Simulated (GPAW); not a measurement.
# Band structure of MoS₂

MoS₂, hexagonal, space group P6̄m2 (No. 187), with a = 3.184 Å and c = 17.335 Å. The plot shows bands taken from an LDA calculation by GPAW (a plane-wave cutoff of 450 eV). Dots are the computed points. Zero is the top of the valence band.

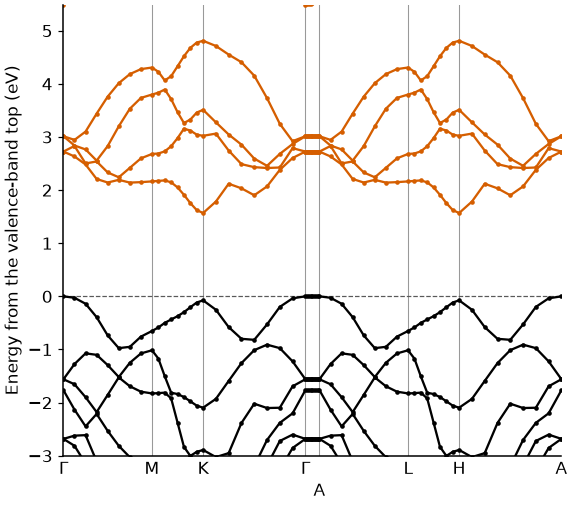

**Where on the path is the highest filled state?** At Γ and A.

**Where does the lowest empty state lie?** At K and H.

**Is the gap on this path direct, and how large is it?** Indirect, 1.57 eV; the smallest vertical gap is 1.64 eV.

Gaps from LDA tend to fall short of measured ones, often by a third or more. Spin–orbit coupling isn't included.

Wall times in the study that this comes from, which may hold more runs than are used here (GPAW, LDA, MoS2, 3 atoms, cutoff 450 eV), all on 4 MPI ranks of Arm Neoverse V1, shared host:

| run | k-mesh | wall time |
| --- | --- | --- |
| SCF | 9×9×2 | 8.8 s |
| bands | – | 23 s |

Each time is that of one step. Some steps read the files of earlier runs, which need not all be listed here.
